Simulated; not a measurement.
# Fe9Co7: from the listed structure to its properties

This session takes Fe9Co7 and sets out to relax cell and atoms and see whether it has a gap, which orbitals make up the states near it and how charge is shared.

Program: an electronic-structure code. Level of theory: DFT r2SCAN, scalar-relativistic, plane waves, PAW. These are calculated values, not measurements.

### 1 Starting point

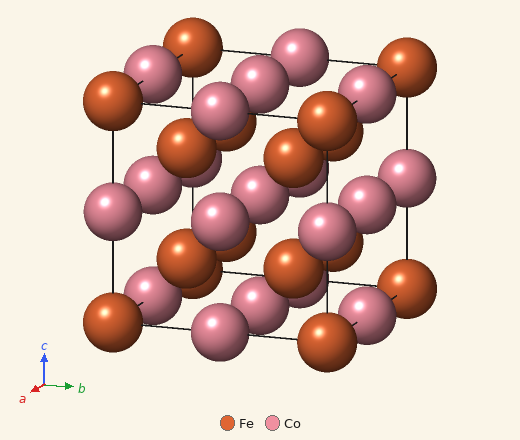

Start, viewed slightly off an axis; iron orange, cobalt pink. Atoms on the faces are drawn again on the opposite ones.

Coordinates:

```cif
data_structure
_symmetry_space_group_name_H-M 'P 1'
_symmetry_Int_Tables_number 1
_cell_length_a 5.6731
_cell_length_b 5.6731
_cell_length_c 5.6731
_cell_angle_alpha 90.000
_cell_angle_beta 90.000
_cell_angle_gamma 90.000
_cell_volume 182.58
loop_
_atom_site_label
_atom_site_type_symbol
_atom_site_fract_x
_atom_site_fract_y
_atom_site_fract_z
_atom_site_occupancy
Fe1 Fe 0.74958 0.74958 0.74958 1
Fe2 Fe 0.25042 0.74958 0.74958 1
Fe3 Fe 0.25042 0.25042 0.25042 1
Fe4 Fe 0.74958 0.25042 0.74958 1
Fe5 Fe 0.74958 0.74958 0.25042 1
Fe6 Fe 0.74958 0.25042 0.25042 1
Fe7 Fe 0.25042 0.25042 0.74958 1
Fe8 Fe 0.25042 0.74958 0.25042 1
Fe9 Fe 0.00000 0.00000 0.00000 1
Co1 Co 0.00000 0.50000 0.50000 1
Co2 Co 0.50000 0.00000 0.00000 1
Co3 Co 0.50000 0.50000 0.00000 1
Co4 Co 0.50000 0.00000 0.50000 1
Co5 Co 0.00000 0.00000 0.50000 1
Co6 Co 0.50000 0.50000 0.50000 1
Co7 Co 0.00000 0.50000 0.00000 1
```

The structure comes from the Materials Project (structure only).

### 2 Quick check of gap, pressure and forces

The input, input.yaml:

```yaml
crystal:
  lattice:
    - [5.67308726, 0.0, 0.0]
    - [0.0, 5.67308726, 0.0]
    - [0.0, 0.0, 5.67308726]
  atoms:
    - { symbol: Fe, position: [0.74957907, 0.74957907, 0.74957907], spin: 4.0 }
    - { symbol: Fe, position: [0.25042093, 0.74957907, 0.74957907], spin: 4.0 }
    - { symbol: Fe, position: [0.25042093, 0.25042093, 0.25042093], spin: 4.0 }
    - { symbol: Fe, position: [0.74957907, 0.25042093, 0.74957907], spin: 4.0 }
    - { symbol: Fe, position: [0.74957907, 0.74957907, 0.25042093], spin: 4.0 }
    - { symbol: Fe, position: [0.74957907, 0.25042093, 0.25042093], spin: 4.0 }
    - { symbol: Fe, position: [0.25042093, 0.25042093, 0.74957907], spin: 4.0 }
    - { symbol: Fe, position: [0.25042093, 0.74957907, 0.25042093], spin: 4.0 }
    - { symbol: Fe, position: [0.0, 0.0, 0.0], spin: 4.0 }
    - { symbol: Co, position: [0.0, 0.5, 0.5], spin: 3.0 }
    - { symbol: Co, position: [0.5, 0.0, 0.0], spin: 3.0 }
    - { symbol: Co, position: [0.5, 0.5, 0.0], spin: 3.0 }
    - { symbol: Co, position: [0.5, 0.0, 0.5], spin: 3.0 }
    - { symbol: Co, position: [0.0, 0.0, 0.5], spin: 3.0 }
    - { symbol: Co, position: [0.5, 0.5, 0.5], spin: 3.0 }
    - { symbol: Co, position: [0.0, 0.5, 0.0], spin: 3.0 }
basis:
  ecutwfc: 500
kpoints:
  mp_grid: { grid: [4, 4, 4] }
hamiltonian:
  xc: r2scan
scf:
  occupations: { method: gaussian, width: 0.1 }
  lower_state_search: "off"
output:
  forces: true
  stress: true
  eigenvalues: true
  populations: true
magnetization:
  spin_polarized: true
```

Started as:

```console
> dft run input.yaml --threads 4 --pin off --max-ram 10240MiB --backend cpu --events-out ev --progress --plain --runs-dir out
```

Output:

```text
[... 50 lines left out ...]
SCF 1 converged in 17 iterations: F = -76297.251674 eV  dr2 = 7.09e-8
this state was not tested for a lower state beside it, because the mixer in use, unlike msr1, does not test its closes by its own steps (another_mixer; see scf.mixing.algorithm and scf.lower_state_search)
SCF converged after 17 iterations
Magnetization: 38.8245 μB (150.9122 up, 112.0878 down)
Absolute magnetization: 43.1026 μB (∫|ρ↑−ρ↓|, with the PAW one-centre terms)
Spin contamination: 1.3831 ħ² per cell (⟨S²⟩ above its minimum at these occupations)
Per-site moments (μB) at R_I (Å): [(3.0510136698151813, 1.0116078854546753), (3.051013669815178, 1.0116078854546753), (3.0510136698151795, 1.0116078854546753), (3.05101366981518, 1.0116078854546753), (3.0510136698151826, 1.0116078854546753), (3.0510136698151786, 1.0116078854546753), (3.051013669815182, 1.0116078854546753), (3.051013669815179, 1.0116078854546753), (2.672437856991447, 1.0150201596267399), (1.9430931555847142, 1.0127465876313533), (1.9545853246591625, 1.0138840109222658), (1.943093155584712, 1.0127465876313533), (1.9430931555847102, 1.0127465876313533), (1.954585324659163, 1.0138840109222658), (1.9554493390280325, 1.0116078854546753), (1.9545853246591636, 1.0138840109222658)]
Free energy (F): -76297.251674 eV
Harris-Foulkes:  -76297.251674 eV  (|F-HF|=9.28e-9)
Internal energy: -76297.225018 eV  (E = F + TS)
E sigma→0 (E₀):  -76297.238346 eV
Entropy (-TS):   -0.026656 eV (-1.666 meV/atom)
Fermi energy:    18.444805 eV
--- Per-component energies (eV) ---
  E_band       = -4136.163013
  E_kinetic    = 6302.055113
  E_local      = -39005.002680  (includes V_loc(G=0)·N_el)
  E_nonlocal   = 5203.558067
  E_hartree    = 16356.832331
  E_xc         = -2119.531832
  E_vxc        = -3117.526575  (∫ρ·V_xc dr)
  E_paw        = -23079.944706  (= ΣΔE_a)
  E_vpaw       = -6444.358603  (= ΣTr[D̂ρ^β])
  E_aug_tail   = 0.002661  (compensation charges beyond the density's cutoff)
  E_vtau       = 211.451099  (kinetic-family band-sum trace: ∫τ·v_τ [+ j·A + Jᵃ·Aᵃ] dr)
  E_ewald      = -39950.522255
  E_core_change = -4.671718  (= ΣΔE_core)
  E_smearing   = -0.026656  (= −TS)
  E_closure    = 0.000000  (closes the sum)
  Σ components = -76297.251674   (vs F -76297.251674, Δ=0.00e0)
--- Forces (eV/Å), atoms counted from 1 ---
  atom   1  Fe    -0.00902177    -0.00902177    -0.00902177
  atom   2  Fe     0.00902177    -0.00902177    -0.00902177
  atom   3  Fe     0.00902177     0.00902177     0.00902177
  atom   4  Fe    -0.00902177     0.00902177    -0.00902177
  atom   5  Fe    -0.00902177    -0.00902177     0.00902177
  atom   6  Fe    -0.00902177     0.00902177     0.00902177
  atom   7  Fe     0.00902177     0.00902177    -0.00902177
  atom   8  Fe     0.00902177    -0.00902177     0.00902177
  atom   9  Fe     0.00000000    -0.00000000     0.00000000
  atom  10  Co     0.00000000    -0.00000000     0.00000000
  atom  11  Co     0.00000000    -0.00000000     0.00000000
  atom  12  Co     0.00000000    -0.00000000    -0.00000000
  atom  13  Co     0.00000000    -0.00000000     0.00000000
  atom  14  Co     0.00000000    -0.00000000     0.00000000
  atom  15  Co     0.00000000    -0.00000000    -0.00000000
  atom  16  Co     0.00000000     0.00000000     0.00000000
  max |Σ_I F_I| component: 5.20e-18 eV/Å
--- Stress (GPa, compression-positive) ---
        0.644960      -0.000000       0.000000
       -0.000000       0.644960       0.000000
        0.000000       0.000000       0.644960
  P = ⅓ Tr σ = 0.6450 GPa (6.450 kbar)
--- Band table (eV; the first three rows and the last of 20) ---
  k-point 0 ↑: bands = ["-82.0151", "-81.9995", "-81.9990", "-81.9990", "-81.9805", "-81.9805", "-81.9802", "-74.6295", "-74.6244", "-74.6244", "-74.6244", "-74.6194", "-74.6194", "-74.6194", "-74.6146", "-73.4718", "-43.8289", "-43.8289", "-43.8289", "-43.8256", "-43.8256", "-43.8256", "-43.8205", "-43.8205", "-43.8205", "-43.7857", "-43.7857", "-43.7857", "-43.7774", "-43.7774", "-43.7774", "-43.7764", "-43.7764", "-43.7764", "-43.7719", "-43.7719", "-43.7719", "-39.3667", "-39.3667", "-39.3536", "-39.3536", "-39.3536", "-39.3422", "-39.3422", "-39.3422", "-39.3281", "-39.3281", "-39.3281", "-39.3006", "-39.3006", "-39.3006", "-39.2955", "-39.2955", "-39.2691", "-39.2428", "-39.2428", "-39.2428", "-39.2156", "-39.2156", "-39.2156", "-39.1977", "-38.1663", "-38.1663", "-38.1663", "9.0713", "12.2473", "12.2473", "12.3040", "12.3719", "12.3719", "12.4989", "12.4989", "12.4989", "12.7203", "12.7203", "12.7203", "12.8622", "12.8622", "12.9307", "13.7304", "13.7304", "13.7304", "13.7492", "13.7492", "13.7492", "13.7934", "13.7934", "13.7934", "13.9183", "13.9183", "13.9183", "14.1490", "14.2486", "14.2486", "14.3001", "14.3001", "14.3001", "14.7535", "14.7535", "14.7535", "14.9260", "14.9260", "14.9260", "14.9852", "14.9852", "14.9852", "15.4538", "15.4538", "15.4538", "15.5423", "15.5423", "15.5423", "15.6059", "15.6059", "15.6931", "15.7228", "15.7228", "15.7991", "15.8056", "15.8056", "15.8719", "15.8719", "15.8719", "15.8758", "15.8921", "15.8921", "15.9063", "15.9063", "15.9361", "15.9361", "15.9361", "16.1695", "16.1695", "16.1695", "16.2733", "16.2733", "17.0475", "17.0475", "17.0475", "17.1867", "17.2477", "17.2477", "17.2477", "17.2840", "17.2840", "17.2840", "17.3330", "17.3330", "17.4340", "17.4340", "17.4340", "18.2781", "18.2781", "18.2781", "18.3639", "18.3639", "18.3639", "24.5376", "24.5376", "24.7271", "24.8235", "24.8235", "24.8235", "26.3152", "26.3152", "26.3152", "26.3222", "26.3222", "26.3222", "27.8978", "27.8978", "27.8978", "28.1801", "28.8509", "33.4656", "33.4656", "34.8474", "34.8474", "34.8474", "35.0049", "35.0049", "35.0049", "35.1115", "35.1115", "35.1115", "35.1999", "35.1999", "35.1999", "35.4020", "35.5265", "35.5265", "35.7212"]
  k-point 1 ↑: bands = ["-82.0150", "-81.9994", "-81.9990", "-81.9989", "-81.9806", "-81.9805", "-81.9803", "-74.6288", "-74.6252", "-74.6237", "-74.6237", "-74.6202", "-74.6202", "-74.6187", "-74.6153", "-73.4718", "-43.8288", "-43.8288", "-43.8248", "-43.8248", "-43.8247", "-43.8212", "-43.8212", "-43.8201", "-43.8161", "-43.7866", "-43.7854", "-43.7854", "-43.7820", "-43.7806", "-43.7775", "-43.7775", "-43.7765", "-43.7765", "-43.7763", "-43.7722", "-43.7722", "-39.3648", "-39.3599", "-39.3555", "-39.3503", "-39.3503", "-39.3429", "-39.3429", "-39.3348", "-39.3326", "-39.3249", "-39.3249", "-39.3047", "-39.3047", "-39.3017", "-39.2998", "-39.2963", "-39.2674", "-39.2468", "-39.2404", "-39.2404", "-39.2197", "-39.2197", "-39.2135", "-39.2010", "-38.1664", "-38.1662", "-38.1662", "9.4006", "11.6636", "12.3589", "12.3872", "12.4647", "12.4966", "12.5132", "12.5824", "12.5824", "12.7220", "12.8118", "12.8118", "12.8701", "12.9026", "13.0977", "13.4008", "13.4925", "13.6947", "13.6947", "13.7425", "13.7425", "13.8852", "13.8938", "13.8938", "13.9186", "13.9489", "13.9489", "13.9907", "14.1190", "14.2194", "14.5798", "14.5798", "14.6682", "14.6682", "14.7297", "14.7561", "14.7561", "14.8223", "14.8485", "14.8652", "14.8652", "14.9257", "15.2115", "15.2328", "15.3784", "15.3784", "15.3964", "15.4284", "15.5435", "15.5977", "15.5977", "15.6105", "15.7335", "15.7716", "15.7716", "15.7777", "15.7811", "15.8446", "15.8766", "15.8895", "15.8993", "15.9030", "15.9030", "15.9315", "15.9624", "16.0761", "16.2041", "16.2532", "16.2558", "16.3140", "16.3140", "16.4143", "16.4322", "16.4458", "16.4458", "16.8483", "16.8483", "16.9593", "17.1214", "17.2271", "17.2271", "17.3150", "17.3665", "17.4148", "17.4326", "17.4326", "18.0791", "18.1484", "18.1590", "18.1590", "19.3929", "19.6139", "19.6139", "23.8209", "23.8209", "24.6672", "24.8907", "25.5870", "25.6104", "25.7459", "25.7500", "25.8028", "25.8883", "25.8883", "28.4747", "28.4747", "29.0368", "29.0368", "29.7236", "30.2843", "31.5711", "31.7215", "31.8683", "31.8683", "32.3241", "32.3241", "33.5747", "34.5715", "34.8465", "34.8527", "34.8527", "35.2015", "35.2015", "35.4178", "35.4979", "35.8680", "36.4692", "36.5010"]
  k-point 2 ↑: bands = ["-82.0150", "-81.9992", "-81.9992", "-81.9989", "-81.9806", "-81.9805", "-81.9804", "-74.6272", "-74.6268", "-74.6220", "-74.6220", "-74.6219", "-74.6219", "-74.6171", "-74.6170", "-73.4718", "-43.8287", "-43.8287", "-43.8232", "-43.8232", "-43.8229", "-43.8229", "-43.8196", "-43.8121", "-43.8105", "-43.7900", "-43.7895", "-43.7850", "-43.7850", "-43.7828", "-43.7820", "-43.7777", "-43.7777", "-43.7765", "-43.7765", "-43.7725", "-43.7725", "-39.3602", "-39.3600", "-39.3459", "-39.3454", "-39.3454", "-39.3452", "-39.3452", "-39.3442", "-39.3182", "-39.3172", "-39.3154", "-39.3154", "-39.3149", "-39.3149", "-39.2981", "-39.2980", "-39.2648", "-39.2518", "-39.2366", "-39.2366", "-39.2254", "-39.2254", "-39.2080", "-39.2076", "-38.1665", "-38.1661", "-38.1661", "10.3039", "10.3702", "12.6125", "12.6377", "12.6674", "12.7062", "12.7671", "12.7671", "12.7697", "12.7697", "12.8104", "12.8288", "12.8582", "12.9024", "12.9456", "12.9752", "13.2787", "13.3312", "13.6937", "13.6937", "13.7027", "13.7027", "14.2076", "14.2076", "14.2368", "14.2368", "14.2658", "14.2784", "14.2805", "14.3715", "14.4417", "14.4417", "14.4763", "14.4763", "14.5878", "14.5892", "14.6152", "14.7577", "14.7577", "14.7884", "14.7884", "14.8231", "15.0387", "15.0925", "15.2371", "15.2788", "15.2788", "15.2828", "15.3007", "15.3007", "15.5158", "15.5499", "15.5628", "15.6506", "15.7509", "15.7509", "15.8118", "15.8118", "15.8505", "15.8841", "15.8880", "15.8882", "15.8896", "15.9206", "15.9478", "15.9896", "16.2345", "16.2433", "16.2736", "16.2736", "16.3595", "16.3595", "16.6862", "16.7022", "16.7478", "16.7673", "16.7805", "16.8176", "16.8176", "16.9636", "16.9636", "17.0848", "17.6003", "17.6455", "17.7827", "17.7827", "17.7970", "17.7970", "17.7995", "17.8074", "21.5731", "21.5731", "21.5739", "21.5739", "22.4004", "22.4435", "24.8978", "25.0179", "25.0912", "25.2287", "28.1999", "28.2054", "28.3121", "28.3875", "28.4587", "28.4587", "28.5059", "28.5059", "30.0149", "30.0149", "30.0927", "30.0927", "31.9116", "31.9116", "31.9484", "31.9484", "32.5882", "32.6113", "33.1349", "33.2120", "33.8707", "33.9819", "35.8884", "35.9013", "35.9013", "35.9974", "36.0643", "36.0643"]
  k-point 9 ↓: bands = ["-78.7807", "-78.7545", "-78.7545", "-78.7545", "-78.7541", "-78.7541", "-78.7541", "-69.9483", "-69.9474", "-69.9472", "-69.9472", "-69.9472", "-69.9471", "-69.9471", "-69.9471", "-69.3460", "-40.6481", "-40.6481", "-40.6481", "-40.6281", "-40.6281", "-40.6281", "-40.6280", "-40.6280", "-40.6280", "-40.6245", "-40.6245", "-40.6245", "-40.6244", "-40.6244", "-40.6244", "-40.6205", "-40.6205", "-40.6203", "-40.6126", "-40.6126", "-40.6125", "-34.6913", "-34.6913", "-34.6913", "-34.6715", "-34.6715", "-34.6715", "-34.6707", "-34.6707", "-34.6707", "-34.6696", "-34.6696", "-34.6696", "-34.6696", "-34.6696", "-34.6682", "-34.6682", "-34.6682", "-34.6681", "-34.6681", "-34.6596", "-34.6584", "-34.6564", "-34.6564", "-34.6564", "-34.0709", "-34.0709", "-34.0709", "12.1507", "12.1580", "12.1580", "12.1580", "12.1818", "12.1818", "12.1818", "12.4083", "16.0005", "16.0005", "16.0027", "16.0027", "16.0027", "16.0114", "16.0114", "16.0114", "16.0471", "16.0471", "16.0471", "16.0891", "16.0891", "16.0891", "16.1111", "16.1111", "16.3235", "16.3437", "16.3437", "16.3437", "16.3828", "16.4041", "16.4041", "16.4041", "16.5473", "16.5473", "16.5495", "16.5495", "16.5495", "16.5755", "16.5755", "16.5755", "16.5785", "16.5785", "16.5785", "16.6925", "16.6925", "17.1321", "17.1321", "17.1321", "19.8184", "19.8184", "19.8224", "19.8224", "19.8224", "19.8475", "19.8475", "19.8475", "19.8573", "19.8573", "19.8573", "19.8888", "19.8888", "19.9205", "19.9205", "19.9205", "19.9804", "20.0129", "20.0447", "20.0447", "20.0447", "20.0967", "20.0967", "20.0967", "20.0984", "20.0984", "20.0988", "20.0988", "20.0988", "20.1021", "20.1021", "20.1021", "20.1081", "20.1081", "20.1081", "20.6624", "20.6624", "20.6624", "20.9037", "20.9037", "26.0292", "26.0292", "26.0292", "26.0303", "26.0303", "26.0404", "26.0404", "26.0404", "26.1911", "26.1911", "26.1911", "26.2262", "26.2262", "26.2262", "26.3073", "26.3073", "28.3356", "28.3861", "28.3861", "28.3861", "28.4590", "28.4590", "28.4590", "28.9081", "34.7760", "34.7760", "34.7760", "34.7903", "34.7903", "34.8004", "34.8004", "34.8004", "34.8773", "34.8773", "34.9281", "34.9281", "34.9281", "34.9764", "34.9764", "34.9764"]
--- Löwdin populations: 16 sites ---
  site symbol       q [e]    m [muB]
     0     Fe     15.6772     3.0698
     1     Fe     15.6772     3.0698
     2     Fe     15.6772     3.0698
     3     Fe     15.6772     3.0698
     4     Fe     15.6772     3.0698
     5     Fe     15.6772     3.0698
     6     Fe     15.6772     3.0698
     7     Fe     15.6772     3.0698
     8     Fe     15.8405     2.7225
     9     Co     16.7702     1.9216
    10     Co     16.7572     1.9313
    11     Co     16.7702     1.9216
    12     Co     16.7702     1.9216
    13     Co     16.7572     1.9313
    14     Co     16.7713     1.9284
    15     Co     16.7572     1.9313
  spilling = 0.016685 (of n_electrons = 263.000000)
```

Wall time 77 s (4 threads of Intel Xeon at 2.50GHz (Skylake/Cascade Lake), shared host); peak memory 1.9 GiB.

By site:

```tsv
atom	moment in the atom's sphere (μB)	Löwdin electrons
Fe1	3.05	15.68
Fe2	3.05	15.68
Fe3	3.05	15.68
Fe4	3.05	15.68
Fe5	3.05	15.68
Fe6	3.05	15.68
Fe7	3.05	15.68
Fe8	3.05	15.68
Fe9	2.67	15.84
Co10	1.94	16.77
Co11	1.95	16.76
Co12	1.94	16.77
Co13	1.94	16.77
Co14	1.95	16.76
Co15	1.96	16.77
Co16	1.95	16.76
```

The Löwdin counts miss 4.39 of the 263 electrons, which the atomic orbitals do not span, so they are no charges.

Read-out: pressure 0.6 GPa, largest force 0.02 eV/Å, gap on this mesh none (metal). The gap decides the next run's mesh: 6×6×6 points.

(Continued in part 2 of 3.)
